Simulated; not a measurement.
# The substitutional impurity Y_Ca in CaO (Fm-3m) at charge −1, part 2 of 2

How does the lattice of CaO (Fm-3m) respond to Y_Ca at charge −1, and which states lie at the filling edge? The model is a cell of 54 host atoms with 1 Ca taken out and 1 Y put in.

Plane-wave PAW DFT, r2SCAN; relaxation and single points of a defect supercell at fixed charge in a uniform background.

So far: Set-up; Geometry, r2SCAN.

## Step 3: Single point on the relaxed structure

Level of this step: plane-wave PAW DFT, r2SCAN; single point of a charged defect supercell on the structure relaxed with r2SCAN; PAW set soft_1.

The relaxed structure is kept and the sampling changed to a 2×2×2 shifted mesh. This run also reports how far each state near the gap is spread.

The sampling is now a 2×2×2 shifted mesh.

qm1.point/input.yaml reads:

```yaml
crystal:
  checkpoint: "../qm1.relax.run"
  host: checkpoint
total_charge: -1
basis:
  ecutwfc: 500
  xc_grid: 2
hamiltonian:
  xc: r2scan
  pseudopotentials: { kind: paw, paw: { folder: soft_1 } }
kpoints:
  mp_grid: { grid: [2, 2, 2], shift: [0.5, 0.5, 0.5] }
scf:
  occupations: { method: fermi_dirac, width: 0.01 }
  max_iter: 100
output:
  forces: true
  eigenvalues: true
  charged_corrections:
    epsilon: 3.85
    static_epsilon: 16.67
    defect_position: [0.666667, 0.666667, 0.333333]
  eigenstates: { localisation: true }
  populations: true
  band_densities: [{ bands: [v1, v1] }, { bands: [c1, c1] }]
  write_density: true
  write_potential: true
  volumetric_format: npy
  elf: true
checkpoint:
  read: "../qm1.relax.run"
  write: "../qm1.point.run"
  compress: false
  write_wavefunctions: false
  write_every: 100000
```

Run with:

```bash
$ dft run input.yaml --threads 4 --pin off --max-ram 7536MiB --backend cpu --events-out ev --progress --plain --runs-dir out
```

Numbers of over 12 decimals in the logs are rounded to 6 here.

The program printed:

```text
[...]
crystal.checkpoint: the structure is that of <dir>, a `relax` run, at its step 17: its result, under r2scan at a charge of -1 e; 54 atoms read, 0 with a starting moment; crystal.structure_sha256 for this input is
[...]
Crystal: 54 atoms, lattice volume = 744.345 Å³
Basis set: ecut = 500 eV, 18883 PW (Γ), exchange–correlation on 150×150×150 points (8 copies of the dense FFT grid, shifted against one another)
Bands: 271, of which v1, the nominal top of the filled ones, is band 217 counted from 1 (216 counted from 0)
Symmetry: 1 space group operations
[...]
k-points: 4 of 8 (time reversal used)
[...]
SCF iter   8: F=-66666.047247 eV  HF=-66666.047247 eV  |F-HF|=2.84e-9  |Δ(HF+E_count)|=   2.17e-8  Δρ=9.41e-7  dr2=3.86e-9  dr2_τ=9.46e-10  ethr=2.30e-11  ⟨swp⟩=7.8  Hψ=5347  notcnv=0
SCF 1 converged in 8 iterations: F = -66666.047247 eV  dr2 = 3.86e-9
[...]
SCF converged after 8 iterations
Free energy (F): -66666.047247 eV
[...]
Internal energy: -66666.044331 eV  (E = F + TS)
E sigma→0 (E₀):  -66666.045789 eV
Entropy (-TS):   -0.002916 eV (-0.054 meV/atom)
Fermi energy:    12.103488 eV
[...]
--- Forces (eV/Å), atoms counted from 1 ---
  atom   1  Ca     0.05309190    -0.06466495     0.00492450
  atom   2  O     -0.03126835     0.02702030    -0.00579316
  [... 18 atoms left out ...]
  atom  21  Ca     0.10513682    -0.06564941    -0.15999468
  [... 6 atoms left out ...]
  atom  28  O     -0.08840904     0.07343343     0.05249659
  [... 3 atoms left out ...]
  atom  32  O      0.08712458    -0.01629075     0.08902197
  [... 1 atom left out ...]
  atom  34  O     -0.05796898    -0.07904914     0.09292776
  [... 2 atoms left out ...]
  atom  37  Ca    -0.16046897    -0.06330320     0.10746662
  [... 6 atoms left out ...]
  atom  44  O      0.05266079     0.07426990    -0.08555047
  [... 1 atom left out ...]
  atom  46  O     -0.08554986     0.02201009    -0.08441121
  atom  47  Ca     0.16516825     0.06215383    -0.10393448
  [... 2 atoms left out ...]
  atom  50  O      0.09095218    -0.08137621    -0.05271415
  atom  51  Y     -0.00744835     0.00541083    -0.00273913
  [... 3 atoms left out ...]
  max |Σ_I F_I| component: 3.49e-2 eV/Å
--- Charged-cell corrections in eV (Makov–Payne, q = -1.000 e, ε = 3.850 of the electrons, 16.670 with the ions) ---
[...]
E_corr1          = +0.595995  (monopole, q²α_M/2εL)
  F Makov-Payne    = n/a  (the rows are of the electrons' constant alone; dft place-levels tells what screens the charge)
[...]
--- Band table (eV) ---
[...]
[... further k-points left out ...]
--- Löwdin populations: 54 sites ---
  site symbol       q [e]
     0     Ca      8.3342
     1      O      7.3657
  [... 18 atoms left out ...]
    20     Ca      8.3248
  [... 6 atoms left out ...]
    27      O      7.2113
  [... 3 atoms left out ...]
    31      O      7.2105
  [... 1 atom left out ...]
    33      O      7.2115
  [... 2 atoms left out ...]
    36     Ca      8.3248
  [... 6 atoms left out ...]
    43      O      7.2114
  [... 1 atom left out ...]
    45      O      7.2104
    46     Ca      8.3248
  [... 2 atoms left out ...]
    49      O      7.2113
    50      Y     10.2555
  [... 3 atoms left out ...]
  spilling = 0.021193 (of n_electrons = 434.000000)
--- Band densities, each state counted as filled ---
  window                                       electrons  max residual (eV)  cut levels
  bands: [v1, v1]                               2.000000             1.6e-9           0
  bands: [c1, c1]                               2.000000             3.0e-4           0
```

Elapsed: 2 min, on 4 threads of Arm Neoverse V1, shared host; peak memory 4.8 GiB.

Under r2SCAN at a 2×2×2 shifted mesh the largest force component on this structure is 0.17 eV/Å, so it isn't at rest in these settings.

States next to the filling edge at the first k-point, on the run's own zero (eigenstates.tsv). The participation number counts the atoms that a state is spread over, of 54; bands count from 0.

| spin | band | energy (eV) | occupation | participation | largest share on | share |
| --- | --- | --- | --- | --- | --- | --- |
| both | 211 | 7.147 | 2.00 | 20.9 | O8 | 0.08 |
| both | 212 | 7.169 | 2.00 | 18.7 | O26 | 0.08 |
| both | 213 | 7.279 | 2.00 | 24.8 | O30 | 0.06 |
| both | 214 | 7.421 | 2.00 | 26.0 | O30 | 0.05 |
| both | 215 | 7.422 | 2.00 | 25.7 | O26 | 0.06 |
| both | 216 | 12.079 | 1.85 | 39.2 | Y51 | 0.08 |
| both | 217 | 12.132 | 0.11 | 40.4 | Y51 | 0.07 |
| both | 218 | 12.143 | 0.04 | 40.2 | Y51 | 0.08 |
| both | 219 | 12.625 | 0.00 | 43.3 | Y51 | 0.04 |
| both | 220 | 12.639 | 0.00 | 42.6 | Y51 | 0.04 |
| both | 221 | 12.649 | 0.00 | 43.7 | Y51 | 0.04 |

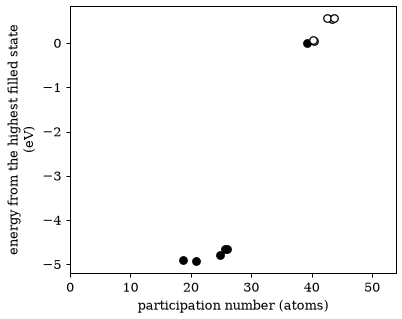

States next to the filling edge at the first k-point: energy against spread. Filled marks are occupied, open marks empty.

Under r2SCAN at the first k-point of a 2×2×2 shifted mesh, the highest filled state is spread over 39 of 54 atoms, and the lowest empty one, 0.05 eV above it, is spread over 40 of 54 atoms.

Valence electrons by atom (Löwdin), nearest atoms first, with the excess over far atoms of the same element, which can also hold differences between inequivalent host sites (the log counts sites from 0):

```csv
atom,distance from the centre (Å),electrons,excess
Y51,0.00,10.255,-
O32,2.33,7.211,-0.156
O46,2.33,7.210,-0.156
O28,2.33,7.211,-0.155
O34,2.33,7.212,-0.155
O44,2.34,7.211,-0.155
O50,2.34,7.211,-0.155
Ca21,3.40,8.325,-0.010
```

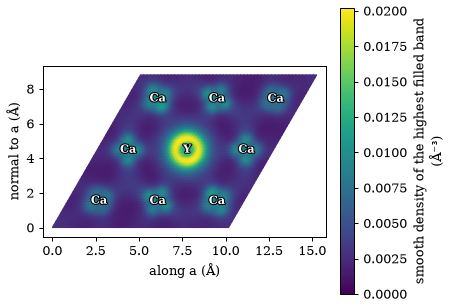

Smooth density of the highest filled band in the ac plane at fractional y = 0.667, through the centre, with atoms of Ca and Y within 0.45 Å of it.

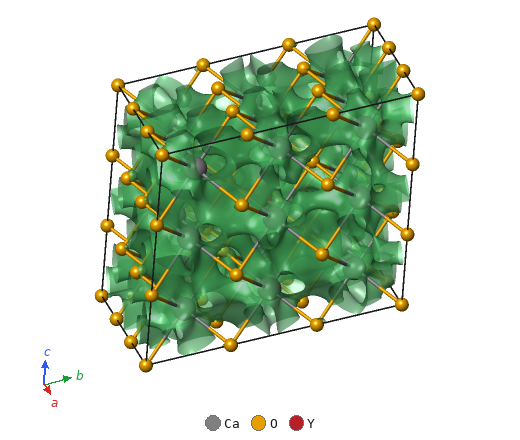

Surface of smooth density of the highest filled band = 0.0025 Å⁻³, which holds about 70 % of the integral of its size. Bonds to atoms that aren't drawn are left out.

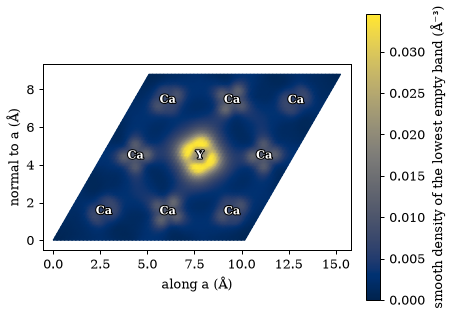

Smooth density of the lowest empty band in the ac plane at fractional y = 0.667, through the centre, with atoms of Ca and Y within 0.45 Å of it.

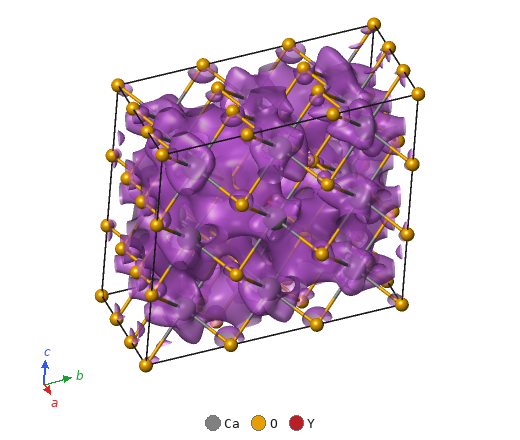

Surface of smooth density of the lowest empty band = 0.0025 Å⁻³, which holds about 70 % of the integral of its size. Bonds to atoms that aren't drawn are left out.

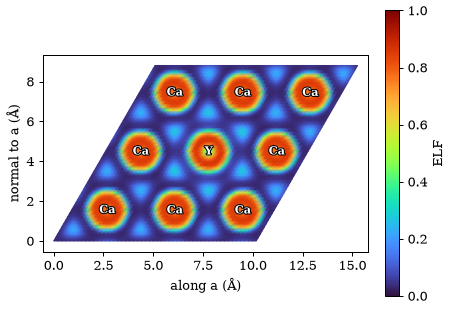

ELF in the ac plane at fractional y = 0.667, through the centre, with atoms of Ca and Y within 0.45 Å of it. It is the smooth field of the valence electrons, not physical close to the nuclei.

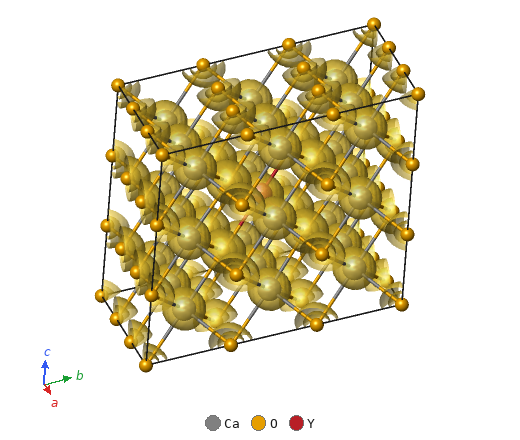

Surface of ELF = 0.79. Bonds to atoms that aren't drawn are left out.

From the caveats of place-levels on the r2SCAN run of this state at a 2×2×2 shifted mesh, each cut to its opening words:

- charge −1: it parts from the run at its places by a charge that spreads by about 3.3 Å along one vector (1.4 Å or more is wide), by its potential at epsilon 3.85, taken [...]
- charge −1: a band-filling correction moves a carrier to the host's band edge, which changes its energy by -0.230 eV
- charge −1: its alignment with the host at atomic sites is doubtful: the cell is too small to show whether the defect's potential has decayed: take a larger one
- charge −1: the host's ions (past the first shell or, of a walk that freed a part, those that it held) aren't shown at rest: they stand up to 0.026 Å off their sites, 0.35 [...]

## Step 4: Results

```yaml
charge: −1
total_moment: none, the run has no spin polarisation
energy_gained_in_the_first_finished_relaxation_of_this_state_as_set_up: 0.68 eV, from the randomly displaced start
largest_displacement_from_the_ideal_sites: 0.07 Å
neighbours_of_y51: O 2.33, O 2.33, O 2.34, O 2.34, O 2.34, O 2.34 Å
move_of_y51_off_its_site: 0.00 Å
highest_filled_state_at_the_first_k_point: spread over 39 of 54 atoms
lowest_empty_state_at_the_first_k_point: 0.05 eV above it, spread over 40 of 54 atoms
```

**Reading.** At charge −1 the cell relaxes by 0.68 eV from its start (a figure that depends in part on that start) in its first finished relaxation; after the last one (r2SCAN) atoms stand up to 0.07 Å from the ideal sites; at the first k-point the highest filled state is spread over 39 of 54 atoms and the lowest empty one lies 0.05 eV above it. place-levels (r2SCAN) holds charge −1 at 0 μB (lowest) and 2 μB (0.34 eV over the lowest), and puts (0/−1) at 4.26 eV (with band filling) above the valence top, with a gap of 4.20 eV. The energy fell by 0.681 eV from the randomly displaced start; against the sites as typed, O46 ends farthest off, by 0.07 Å, once the mean shift is taken out. Against a neutral run at the same places, place-levels reads the difference in charge as wide (3.31 Å where it is widest against the cell, wide from 1.44 Å); the carrier so read can be that of either run. Under r2SCAN at a 2×2×2 shifted mesh, the place-levels run that reads this state adds a band-filling term of -0.23 eV, which it does where it finds carriers beyond a band edge of the host. Keep in mind: r2SCAN makes the gap too small and tends to spread out bound carriers; force components of up to 0.17 eV/Å remain in a run at the final settings.

[Logs are printed without paths, hosts, clocks, repeated set-up lines and the standing remarks that a program may print on its own settings, such as how far it seeks lower states.]

[Hosts, paths, dates, database ids (printed as entryN), source tags and the programs' standing remarks are cut or masked in the printed files.]

[A defect's name tells the site on which it was built; relaxed atoms can leave that site.]

[For some hosts the program warned that the k-mesh of the response run may be too coarse for force constants and the static dielectric constant; such warnings are not shown here.]
